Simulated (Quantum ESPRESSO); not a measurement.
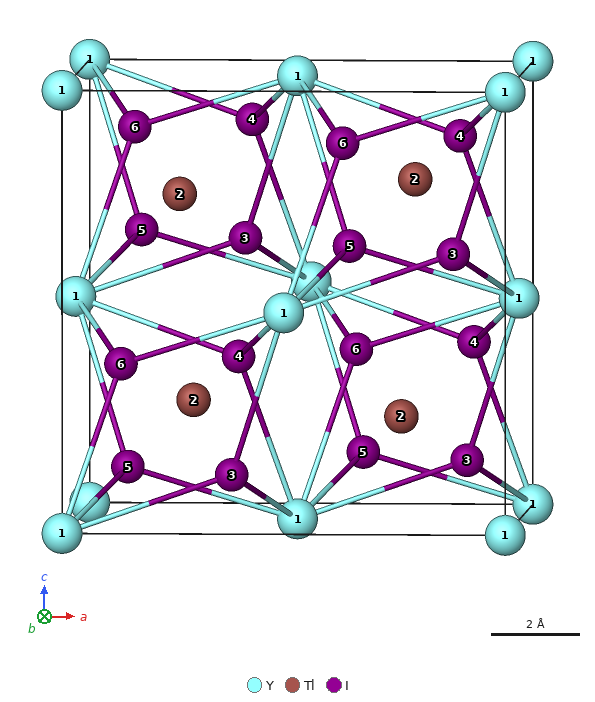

The structure (ball-and-stick view of the cell 4 times as large as that of the calculation, set on its symmetry axes, seen at an oblique angle; atoms are numbered from 1 in the order of the input). An atom can appear more than once, as a periodic image.

**Fields calculation of YTlI₄ (part 1 of 2)**

YTlI₄ (F-43m, 6 atoms in the cell), computed with Kohn-Sham DFT of a periodic cell, vdW-DF3-opt1, GBRV 1.5 LDA, no spin polarisation (Quantum ESPRESSO 7.5).

The structure was made by swapping elements on the sites of another compound; it need not be a known phase.

What the program printed:
```
This program is part of the open-source Quantum ESPRESSO suite
     for quantum simulation of materials; please cite
         "P. Giannozzi et al., J. Phys.:Condens. Matter 21 395502 (2009);
         "P. Giannozzi et al., J. Phys.:Condens. Matter 29 465901 (2017);
         "P. Giannozzi et al., J. Chem. Phys. 152 154105 (2020);
          URL
     in publications or presentations arising from this work. More details at

     IMPORTANT: XC functional enforced from input :
     Exchange-correlation= VDW-DF3-OPT1
                           (   1   4  45   0   3   0   0)
     Any further DFT definition will be discarded
     Please, verify this is what you really want

     Message from routine setup:
     using ibrav=0 with symmetry is DISCOURAGED, use correct ibrav instead

     G-vector sticks info
     --------------------
     sticks:   dense  smooth     PW     G-vecs:    dense   smooth      PW
     Sum        4507    2245    637               200401    70913   10489

     Using Slab Decomposition

     bravais-lattice index     =            0
     lattice parameter (alat)  =      13.4972  a.u.
     unit-cell volume          =    1738.6815 (a.u.)^3
     number of atoms/cell      =            6
     number of atomic types    =            3
     number of electrons       =        52.00
     number of Kohn-Sham states=           36
     kinetic-energy cutoff     =      45.0000  Ry
     charge density cutoff     =     360.0000  Ry
     scf convergence threshold =      1.2E-09
     mixing beta               =       0.5000
     number of iterations used =            8  plain     mixing
     Exchange-correlation= VDW-DF3-OPT1
                           (   1   4  45   0   3   0   0)

     celldm(1)=  13.497241  celldm(2)=   0.000000  celldm(3)=   0.000000
     celldm(4)=   0.000000  celldm(5)=   0.000000  celldm(6)=   0.000000

     crystal axes: (cart. coord. in units of alat)
               a(1) = (   0.000000   0.707107   0.707107 )
               a(2) = (   0.707107   0.000000   0.707107 )
               a(3) = (   0.707107   0.707107   0.000000 )

     reciprocal axes: (cart. coord. in units 2 pi/alat)
               b(1) = ( -0.707107  0.707107  0.707107 )
               b(2) = (  0.707107 -0.707107  0.707107 )
               b(3) = (  0.707107  0.707107 -0.707107 )

     PseudoPot. # 1 for Y  read from file:
     y_lda_v1.4.uspp.F.UPF
     Pseudo is Ultrasoft + core correction, Zval = 11.0
     Generated by new atomic code, or converted to UPF format
     Using radial grid of  885 points,  6 beta functions with:
                l(1) =   0
                l(2) =   0
                l(3) =   1
                l(4) =   1
                l(5) =   2
                l(6) =   2
     Q(r) pseudized with  8 coefficients,  rinner =    1.200   1.200   1.200
                                                       1.200   1.200

     PseudoPot. # 2 for Tl read from file:
     tl_lda_v1.2.uspp.F.UPF
     Pseudo is Ultrasoft + core correction, Zval = 13.0
     Generated by new atomic code, or converted to UPF format
     Using radial grid of  899 points,  6 beta functions with:
                l(1) =   0
                l(2) =   0
                l(3) =   1
                l(4) =   1
                l(5) =   2
                l(6) =   2
     Q(r) pseudized with  6 coefficients,  rinner =    1.100   1.100   1.100
                                                       1.100   1.100

     PseudoPot. # 3 for I  read from file:
     i_lda_v1.uspp.F.UPF
     Pseudo is Ultrasoft + core correction, Zval =  7.0
     Generated by new atomic code, or converted to UPF format
     Using radial grid of  893 points,  6 beta functions with:
                l(1) =   0
                l(2) =   0
                l(3) =   1
                l(4) =   1
                l(5) =   2
                l(6) =   2
     Q(r) pseudized with  8 coefficients,  rinner =    1.500   1.500   1.500
                                                       1.500   1.500

     atomic species   valence    mass     pseudopotential
     Y                11.00    88.90580     Y ( 1.00)
     Tl               13.00   204.38000     Tl( 1.00)
     I                 7.00   126.90450     I ( 1.00)

     24 Sym. Ops. (no inversion) found

   Cartesian axes

     site n.     atom                  positions (alat units)
         1        Y      tau(   1) = (   0.0000000   0.0000000   0.0000000  )
         2        Tl     tau(   2) = (   0.3535534   0.3535534   0.3535534  )
         3        I      tau(   3) = (   0.5300949   0.8841187   0.5300949  )
         4        I      tau(   4) = (   0.5300949   0.5300949   0.8841187  )
         5        I      tau(   5) = (   0.8841187   0.8841187   0.8841187  )
         6        I      tau(   6) = (   0.8841187   0.5300949   0.5300949  )

     number of k points=    10  Methfessel-Paxton smearing, width (Ry)=  0.0037
                       cart. coord. in units 2pi/alat
        k(    1) = (   0.0000000   0.0000000   0.0000000), wk =   0.0160000
        k(    2) = (   0.1414214   0.1414214  -0.1414214), wk =   0.1280000
        k(    3) = (   0.2828427   0.2828427  -0.2828427), wk =   0.1280000
        k(    4) = (   0.2828427  -0.0000000   0.0000000), wk =   0.0960000
        k(    5) = (   0.4242641   0.1414214  -0.1414214), wk =   0.3840000
        k(    6) = (  -0.1414214  -0.4242641   0.4242641), wk =   0.3840000
        k(    7) = (   0.0000000  -0.2828427   0.2828427), wk =   0.1920000
        k(    8) = (   0.5656854  -0.0000000   0.0000000), wk =   0.0960000
        k(    9) = (   0.0000000  -0.5656854   0.5656854), wk =   0.1920000
        k(   10) = (  -0.1414214  -0.4242641   0.7071068), wk =   0.3840000

     Dense  grid:   200401 G-vectors     FFT dimensions: (  81,  81,  81)

     Smooth grid:    70913 G-vectors     FFT dimensions: (  60,  60,  60)

     Check: negative core charge=   -0.000001

     Initial potential from superposition of free atoms

     starting charge      51.9924, renormalised to      52.0000

     negative rho (up, down):  4.909E-02 0.000E+00

     %%%%%%%%%%%%%%%%%%%%%%%%%%%%%%%%%%%%%%%%%%%%%%%%%%%%%%%%%%%%%%%%%%%%%%%%
     %                                                                      %
     % You are using vdW-DF, which was implemented by the Thonhauser group. %
     % Please cite the following two papers that made this development      %
     % possible and the two reviews that describe the various versions:     %
     %                                                                      %
     %   T. Thonhauser et al., PRL 115, 136402 (2015).                      %
     %   T. Thonhauser et al., PRB 76, 125112 (2007).                       %
     %   K. Berland et al., Rep. Prog. Phys. 78, 066501 (2015).             %
     %   D.C. Langreth et al., J. Phys.: Condens. Matter 21, 084203 (2009). %
     %                                                                      %
     % If you are calculating stress with vdW-DF, please also cite:         %
     %                                                                      %
     %   R. Sabatini et al., J. Phys.: Condens. Matter 24, 424209 (2012).   %
     %                                                                      %
     %%%%%%%%%%%%%%%%%%%%%%%%%%%%%%%%%%%%%%%%%%%%%%%%%%%%%%%%%%%%%%%%%%%%%%%%

     %%%%%%%%%%%%%%%%%%%%%%%%%%%%%%%%%%%%%%%%%%%%%%%%%%%%%%%%%%%%%%%%%%%%%%%%
     %                                                                      %
     %  vdW-DF NEWS:                                                        %
     %                                                                      %
     %  * vdW-DF3 is now available. DOI: 10.1021/acs.jctc.0c00471           %
     %    use with input_dft = 'vdW-DF3-opt1' or 'vdW-DF3-opt2'             %
     %                                                                      %
     %  * Unscreened and range-separated hybrid vdW-DF-cx functionals       %
     %    DOI: 10.1063/1.4986522 and 10.1088/1361-648X/ac2ad2               %
     %    use with input_dft = 'vdW-DF-cx0'    and 'vdW-DF-ahcx'            %
     %  * Unscreened and range-separated hybrid vdW-DF2-b86r functionals    %
     %    DOI: 10.1063/1.4986522 and DOI: 10.1103/PhysRevX.12.041003        %
     %    use with input_dft = 'vdW-DF2-br0' and 'vdW-DF2-ahbr'             %
     %                                                                      %
     %%%%%%%%%%%%%%%%%%%%%%%%%%%%%%%%%%%%%%%%%%%%%%%%%%%%%%%%%%%%%%%%%%%%%%%%

     Starting wfcs are   38 randomized atomic wfcs

     Self-consistent Calculation

     iteration #  1     ecut=    45.00 Ry     beta= 0.50
     Davidson diagonalization with overlap
     ethr =  1.00E-02,  avg # of iterations =  2.9

     negative rho (up, down):  4.958E-02 0.000E+00

     total energy              =    -498.36696208 Ry
     estimated scf accuracy    <       1.00793084 Ry

     iteration #  2     ecut=    45.00 Ry     beta= 0.50
     Davidson diagonalization with overlap
     ethr =  1.94E-03,  avg # of iterations =  3.0

     negative rho (up, down):  4.957E-02 0.000E+00

     total energy              =    -496.71426568 Ry
     estimated scf accuracy    <      23.11139165 Ry

     iteration #  3     ecut=    45.00 Ry     beta= 0.50
     Davidson diagonalization with overlap
     ethr =  1.94E-03,  avg # of iterations =  2.0

     negative rho (up, down):  4.965E-02 0.000E+00

     total energy              =    -498.86350231 Ry
     estimated scf accuracy    <       0.38066563 Ry

     iteration #  4     ecut=    45.00 Ry     beta= 0.50
     Davidson diagonalization with overlap
     ethr =  7.32E-04,  avg # of iterations =  1.1

     negative rho (up, down):  4.970E-02 0.000E+00

     total energy              =    -498.81495389 Ry
     estimated scf accuracy    <       0.28676553 Ry

     iteration #  5     ecut=    45.00 Ry     beta= 0.50
     Davidson diagonalization with overlap
     ethr =  5.51E-04,  avg # of iterations =  1.0

     negative rho (up, down):  4.971E-02 0.000E+00

     total energy              =    -498.80739818 Ry
     estimated scf accuracy    <       0.09610004 Ry

     iteration #  6     ecut=    45.00 Ry     beta= 0.50
     Davidson diagonalization with overlap
     ethr =  1.85E-04,  avg # of iterations =  1.0

     negative rho (up, down):  4.982E-02 0.000E+00

     total energy              =    -498.79952711 Ry
     estimated scf accuracy    <       0.03607196 Ry

     iteration #  7     ecut=    45.00 Ry     beta= 0.50
     Davidson diagonalization with overlap
     ethr =  6.94E-05,  avg # of iterations =  2.0

     negative rho (up, down):  4.987E-02 0.000E+00

     total energy              =    -498.80406783 Ry
     estimated scf accuracy    <       0.01486929 Ry

     iteration #  8     ecut=    45.00 Ry     beta= 0.50
     Davidson diagonalization with overlap
     ethr =  2.86E-05,  avg # of iterations =  1.3

     negative rho (up, down):  4.988E-02 0.000E+00

     total energy              =    -498.80546604 Ry
     estimated scf accuracy    <       0.00104609 Ry

     iteration #  9     ecut=    45.00 Ry     beta= 0.50
     Davidson diagonalization with overlap
     ethr =  2.01E-06,  avg # of iterations =  5.9

     negative rho (up, down):  4.990E-02 0.000E+00

     total energy              =    -498.80548778 Ry
     estimated scf accuracy    <       0.00387037 Ry

     iteration # 10     ecut=    45.00 Ry     beta= 0.50
     Davidson diagonalization with overlap
     ethr =  2.01E-06,  avg # of iterations =  1.0

     negative rho (up, down):  4.993E-02 0.000E+00

     total energy              =    -498.80525652 Ry
     estimated scf accuracy    <       0.00157523 Ry

     iteration # 11     ecut=    45.00 Ry     beta= 0.50
     Davidson diagonalization with overlap
     ethr =  2.01E-06,  avg # of iterations =  1.3

     negative rho (up, down):  4.993E-02 0.000E+00

     total energy              =    -498.80538185 Ry
     estimated scf accuracy    <       0.00000903 Ry

     iteration # 12     ecut=    45.00 Ry     beta= 0.50
     Davidson diagonalization with overlap
     ethr =  1.74E-08,  avg # of iterations =  8.1

     negative rho (up, down):  4.994E-02 0.000E+00

     total energy              =    -498.80539497 Ry
     estimated scf accuracy    <       0.00001617 Ry

     iteration # 13     ecut=    45.00 Ry     beta= 0.50
     Davidson diagonalization with overlap
     ethr =  1.74E-08,  avg # of iterations =  1.0

     negative rho (up, down):  4.994E-02 0.000E+00

     total energy              =    -498.80539158 Ry
     estimated scf accuracy    <       0.00002458 Ry

     iteration # 14     ecut=    45.00 Ry     beta= 0.50
     Davidson diagonalization with overlap
     ethr =  1.74E-08,  avg # of iterations =  1.1

     negative rho (up, down):  4.994E-02 0.000E+00

     total energy              =    -498.80539322 Ry
     estimated scf accuracy    <       0.00000004 Ry

     iteration # 15     ecut=    45.00 Ry     beta= 0.50
     Davidson diagonalization with overlap
     ethr =  7.96E-11,  avg # of iterations =  6.9

     negative rho (up, down):  4.994E-02 0.000E+00

     total energy              =    -498.80539329 Ry
     estimated scf accuracy    <       0.00000005 Ry

     iteration # 16     ecut=    45.00 Ry     beta= 0.50
     Davidson diagonalization with overlap
     ethr =  7.96E-11,  avg # of iterations =  1.0

     negative rho (up, down):  4.994E-02 0.000E+00

     total energy              =    -498.80539329 Ry
     estimated scf accuracy    <          3.4E-09 Ry

     iteration # 17     ecut=    45.00 Ry     beta= 0.50
     Davidson diagonalization with overlap
     ethr =  6.57E-12,  avg # of iterations =  5.1

     negative rho (up, down):  4.994E-02 0.000E+00

     End of self-consistent calculation

          k = 0.0000 0.0000 0.0000 (  8801 PWs)   bands (ev):

   -40.9535 -20.7958 -20.7958 -20.7958  -8.4231  -7.2263  -7.2263  -7.2263
    -7.1845  -7.1845  -7.1116  -7.1116  -7.1116  -1.2816  -0.0514   0.9987
     0.9987   0.9987   1.6847   1.6847   4.2394   4.2394   4.2394   4.6809
     4.7981   4.7981   4.7981   5.1921   5.1921   5.1921   5.6075   5.6075
     6.1511   6.1511   6.1511   9.6478

          k = 0.1414 0.1414-0.1414 (  8867 PWs)   bands (ev):

   -40.9535 -20.7959 -20.7958 -20.7958  -8.3500  -7.2913  -7.2313  -7.2313
    -7.1874  -7.1874  -7.1648  -7.1071  -7.1071  -1.3355   0.1673   1.1143
     1.1143   1.1886   1.7362   1.7362   3.8161   3.8161   4.1780   4.2460
     4.4366   4.8681   4.8681   5.1080   5.1080   5.3319   5.6031   5.6031
     6.4152   6.4152   6.8233   8.6200

          k = 0.2828 0.2828-0.2828 (  8835 PWs)   bands (ev):

   -40.9535 -20.7959 -20.7959 -20.7959  -8.1871  -7.5058  -7.2398  -7.2398
    -7.1901  -7.1901  -7.1833  -7.1012  -7.1012  -1.4071   0.4993   1.2514
     1.2514   1.7265   2.0882   2.0882   2.9753   2.9753   3.0901   4.2568
     4.5787   4.8526   4.8526   5.1953   5.1953   5.3047   5.5253   5.5253
     6.7783   6.8639   6.8639   8.7735

          k = 0.2828-0.0000 0.0000 (  8896 PWs)   bands (ev):

   -40.9535 -20.7959 -20.7959 -20.7959  -8.3232  -7.3383  -7.2202  -7.2202
    -7.1884  -7.1844  -7.1487  -7.1256  -7.1256  -1.3580   0.2678   1.1359
     1.2149   1.2149   1.6085   1.8560   3.8285   3.8285   3.8691   4.1718
     4.5459   4.8075   4.8075   5.0622   5.0622   5.3032   5.5834   5.6249
     6.4761   6.4761   7.0075   8.6800

          k = 0.4243 0.1414-0.1414 (  8890 PWs)   bands (ev):

   -40.9535 -20.7959 -20.7959 -20.7959  -8.1745  -7.5237  -7.2234  -7.2218
    -7.1889  -7.1885  -7.1792  -7.1239  -7.1206  -1.4204   0.6278   1.1655
     1.4072   1.5303   1.8946   2.1742   2.9768   3.0068   3.7314   3.8999
     4.5198   4.7532   4.8201   5.0667   5.0669   5.3257   5.5531   5.5866
     6.5985   6.8262   7.3036   8.4522

          k =-0.1414-0.4243 0.4243 (  8858 PWs)   bands (ev):
```

Run time: the Quantum ESPRESSO run behind this (6 atoms in its input) took 7.1 min (wall time) on one thread of Intel Xeon Platinum 8488C (Sapphire Rapids). The host was shared with other jobs, which can slow a run.
